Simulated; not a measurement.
# Na2CrO4 (Cmcm): O_i (9-fold void), q = −2, part 2 of 2

How does the lattice of Na2CrO4 (Cmcm) respond to O_i (9-fold void) at charge −2, and which states lie at the filling edge? The model is a cell of 56 host atoms with 1 O put in.

Plane-wave PAW DFT, PBEsol; relaxation and single points of a defect supercell at fixed charge in a uniform background.

So far: Set-up; Geometry, PBEsol.

**2. Geometry, PBEsol (continued)**

Level of this step: plane-wave PAW DFT, PBEsol; relaxation of all atoms of a defect supercell at fixed charge in a uniform background.

The steps of the relaxation:

```csv
step,energy less that of the first step (eV),largest force component (eV/Å)
1,0.0000,4.2016
2,-2.2011,2.3858
3,-3.2718,0.4512
4,-3.4038,0.2101
5,-3.4177,0.3512
6,-3.4603,0.3885
7,-3.4853,0.8008
8,-3.6421,0.6430
9,-3.7075,0.2727
10,-3.6877,0.2976
11,-3.7419,0.0848
12,-3.7472,0.0890
13,-3.7487,0.0325
14,-3.7488,0.0055
```

Relaxation step 10 was tried and not accepted.

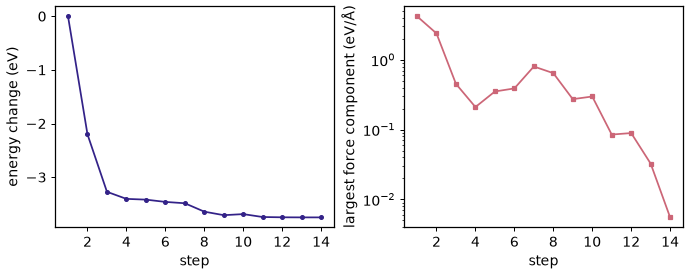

Energy and largest force along the relaxation.

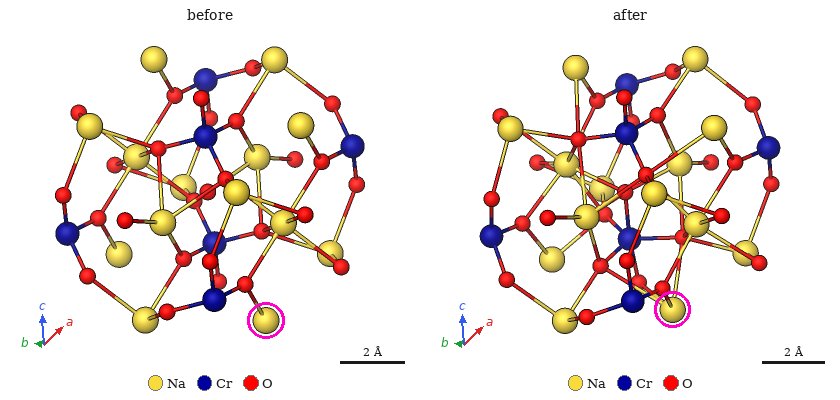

Before and after: the atoms that start within 5 Å of the centre. Na6, which moves most, is ringed if it is among them.

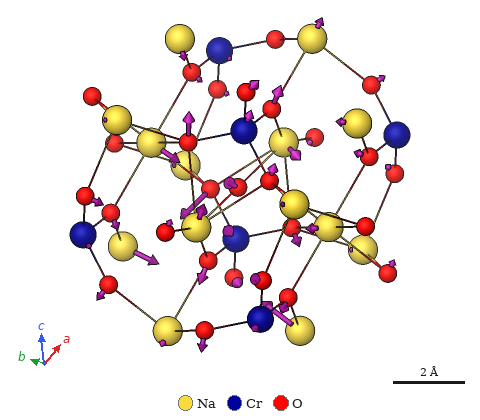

Displacements in the relaxation from the typed sites near the centre, exaggerated, the mean shift taken out; the longest in the cell stands for 0.66 Å.

The atoms that moved most (Å, from the sites as typed, ahead of the random displacement, the mean shift of all atoms taken out):

```csv
atom,dx,dy,dz,length
Na6,0.626,0.120,0.160,0.658
O53,0.283,-0.483,0.301,0.636
Na7,-0.384,0.002,0.147,0.411
O57,0.266,0.016,0.309,0.408
O42,0.076,0.311,-0.228,0.393
Na5,-0.285,-0.092,-0.158,0.339
Na14,-0.302,-0.047,0.140,0.336
O33,-0.029,0.271,-0.165,0.319
```

The largest force component ends at 0.0055 eV/Å, within the tolerance of 0.02 eV/Å. The energy fell by 3.75 eV, counted from the randomly displaced start.

Neighbours of O57 at the end:

```csv
atom,distance (Å)
Cr21,1.770
Na5,2.238
Na1,2.326
Na14,2.364
O53,2.417
O46,2.435
O25,2.518
O42,2.637
Cr17,2.658
```

**3. Single point**

Defect states can disperse in a cell of this size, so the energy is taken again at a 2×2×2 shifted mesh, on the relaxed structure. This run also reports how far each state near the gap is spread.

The sampling is now a 2×2×2 shifted mesh.

qm2.point/input.yaml reads:

```yaml
crystal:
  checkpoint: "../qm2.relax.run"
  host: checkpoint
total_charge: -2
basis:
  ecutwfc: 420
  xc_grid: 2
hamiltonian:
  xc: pbesol
kpoints:
  mp_grid: { grid: [2, 2, 2], shift: [0.5, 0.5, 0.5] }
scf:
  occupations: { method: fermi_dirac, width: 0.01 }
  max_iter: 80
output:
  forces: true
  eigenvalues: true
  charged_corrections:
    epsilon: [2.9, 2.85, 2.9]
    static_epsilon: [25.64, 6.29, 5.31]
    defect_position: [0.240385, 0.250146, 0.249854]
  eigenstates: { localisation: true }
  populations: true
checkpoint:
  read: "../qm2.relax.run"
  write: "../qm2.point.run"
  compress: false
  write_wavefunctions: false
  write_every: 100000
```

Launch:

```bash
$ dft run input.yaml --threads 4 --pin off --max-ram 7536MiB --backend cpu --events-out ev --progress --plain --runs-dir out
```

Numbers of over 12 decimals in the logs are rounded to 6 here.

The log of the run:

```text
[...]
crystal.checkpoint: the structure is that of <dir>, a `relax` run, at its step 14: its result, under pbesol at a charge of -2 e; 57 atoms read, 0 with a starting moment; crystal.structure_sha256 for this input is
[...]
Crystal: 57 atoms, lattice volume = 765.989 Å³
Basis set: ecut = 420 eV, 15027 PW (Γ), exchange–correlation on 160×128×150 points (8 copies of the dense FFT grid, shifted against one another)
Bands: 285, of which v1, the nominal top of the filled ones, is band 228 counted from 1 (227 counted from 0)
Symmetry: 1 space group operations
[...]
k-points: 4 of 8 (time reversal used)
[...]
Stability of the state it starts from, as read at its close in the unpolarized treatment: not read negative (Ritz values of 1 − χ₀K, real part plus size of imaginary part, from 1.1 to 1.2, by its mixing steps under no symmetry)
[...]
iter 1 solved again at ethr=2.61e-7 eV; its pass at ethr=3.10e-3 eV (dr2=1.19e-3 eV) is discarded
[...]
SCF iter   9: F=-68928.751960 eV  HF=-68928.751960 eV  |F-HF|=3.57e-8  |Δ(HF+E_count)|=   2.45e-8  Δρ=3.02e-6  dr2=6.53e-8  ethr=2.19e-11  ⟨swp⟩=2.0  Hψ=3144  notcnv=0
SCF 1 converged in 9 iterations: F = -68928.751960 eV  dr2 = 6.53e-8
[...]
SCF converged after 9 iterations
Free energy (F): -68928.751960 eV
[...]
Internal energy: -68928.751960 eV  (E = F + TS)
E sigma→0 (E₀):  -68928.751960 eV
Fermi energy:    5.347652 eV
[...]
--- Forces (eV/Å), atoms counted from 1 ---
  atom   1  Na    -0.00040112     0.00033662    -0.00234724
  atom   2  Na     0.00074043     0.00153864    -0.00051442
  [... 2 atoms left out ...]
  atom   5  Na     0.00076505     0.00316467     0.00040398
  [... 8 atoms left out ...]
  atom  14  Na     0.00305708    -0.00047951     0.00042879
  [... 2 atoms left out ...]
  atom  17  Cr     0.00586807    -0.01519600    -0.00544721
  [... 3 atoms left out ...]
  atom  21  Cr     0.02942250     0.00831475     0.02936932
  [... 3 atoms left out ...]
  atom  25  O     -0.00143719     0.00168263     0.00438627
  [... 16 atoms left out ...]
  atom  42  O     -0.00212793     0.00476530    -0.00456802
  [... 3 atoms left out ...]
  atom  46  O     -0.00903707     0.00640597     0.00655485
  [... 2 atoms left out ...]
  atom  49  O     -0.00010583    -0.00541384     0.00204708
  [... 7 atoms left out ...]
  atom  57  O     -0.00500117    -0.01222808    -0.01674076
  max |Σ_I F_I| component: 2.81e-5 eV/Å
[...]
F Makov-Payne    = n/a  (the rows are of the electrons' constant alone; dft place-levels tells what screens the charge)
[...]
--- Band table (eV) ---
[...]
[... further k-points left out ...]
--- Löwdin populations: 57 sites ---
  site symbol       q [e]
     0     Na      8.2284
     1     Na      8.2345
  [... 2 atoms left out ...]
     4     Na      8.2404
  [... 8 atoms left out ...]
    13     Na      8.2462
  [... 2 atoms left out ...]
    16     Cr     12.7710
  [... 3 atoms left out ...]
    20     Cr     12.7998
  [... 3 atoms left out ...]
    24      O      6.7068
  [... 16 atoms left out ...]
    41      O      6.6649
  [... 3 atoms left out ...]
    45      O      6.8370
  [... 2 atoms left out ...]
    48      O      6.6828
  [... 7 atoms left out ...]
    56      O      6.7837
  spilling = 0.004388 (of n_electrons = 456.000000)
```

The job ended after 53 s (4 threads of Arm Neoverse V2, shared host; peak memory 4 GiB).

In the SCF lines HF is the Harris–Foulkes energy and dr2 the Hartree energy of the density residual, in eV; the loop may stop once dr2 is under the threshold and the program's other checks hold. Hψ counts applications of the Hamiltonian.

Under PBEsol at a 2×2×2 shifted mesh the largest force component on this structure is 0.03 eV/Å.

States next to the filling edge at the first k-point, on the run's own zero (eigenstates.tsv). The participation number counts the atoms that a state is spread over, of 57; bands count from 0.

```csv
spin,band,energy (eV),occupation,participation,largest share on,share
both,222,3.532,2.00,3.8,O46,0.33
both,223,4.001,2.00,4.6,O57,0.30
both,224,4.049,2.00,4.2,O38,0.37
both,225,4.256,2.00,4.4,O38,0.32
both,226,4.525,2.00,6.1,O46,0.23
both,227,4.977,2.00,4.6,O57,0.26
both,228,5.709,0.00,5.4,Cr23,0.40
both,229,5.741,0.00,6.5,Cr23,0.36
both,230,5.859,0.00,14.5,Cr17,0.14
both,231,5.889,0.00,10.6,Cr22,0.23
both,232,5.934,0.00,11.7,Cr20,0.19
```

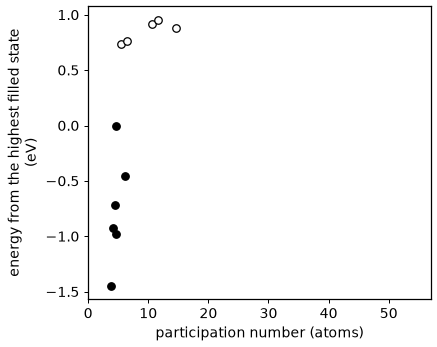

States next to the filling edge at the first k-point: energy against spread. Filled marks are occupied, open marks empty.

Under PBEsol at the first k-point of a 2×2×2 shifted mesh, the highest filled state is spread over 5 of 57 atoms, and the lowest empty one, 0.73 eV above it, is spread over 5 of 57 atoms.

Valence electrons by atom (Löwdin), nearest atoms first, with the excess over far atoms of the same element, which can also hold differences between inequivalent host sites (the log counts sites from 0):

```csv
atom,distance from the centre (Å),electrons,excess
O57,0.41,6.784,0.126
Cr21,1.98,12.800,0.037
Na1,2.07,8.228,-0.017
O49,2.36,6.683,0.026
Na5,2.41,8.240,-0.005
Cr17,2.42,12.771,0.008
O46,2.49,6.837,0.180
O25,2.52,6.707,0.050
```

**4. Summary of results**

```yaml
charge: −2
total_moment: none, the run has no spin polarisation
energy_gained_in_the_first_finished_relaxation_of_this_state_as_set_up: 3.75 eV, from the start as set up
largest_displacement_from_the_places_given_at_the_start: 0.66 Å
neighbours_of_o57: Cr 1.77, Na 2.24, Na 2.33, Na 2.36, O 2.42, O 2.44 Å
highest_filled_state_at_the_first_k_point: spread over 5 of 57 atoms
lowest_empty_state_at_the_first_k_point: 0.73 eV above it, spread over 5 of 57 atoms
```

**Reading.** At charge −2 the cell relaxes by 3.75 eV from its start (a figure that depends in part on that start) in its first finished relaxation; after the last one (PBEsol) atoms stand up to 0.66 Å from the places given at the start; at the first k-point the highest filled state is spread over 5 of 57 atoms and the lowest empty one lies 0.73 eV above it. The energy fell by 3.749 eV from the randomly displaced start; against the sites as typed, Na6 ends farthest off, by 0.66 Å, once the mean shift is taken out. What this leaves open: PBEsol makes the gap too small and tends to spread out bound carriers.

[Logs are printed without paths, hosts, clocks, repeated set-up lines and the standing remarks that a program may print on its own settings, such as how far it seeks lower states.]

[Hosts, paths, dates, database ids (printed as entryN), source tags and the programs' standing remarks are cut or masked in the printed files.]

[A defect's name tells the site on which it was built; relaxed atoms can leave that site.]

[For some hosts the program warned that the k-mesh of the response run may be too coarse for force constants and the static dielectric constant; such warnings are not shown here.]
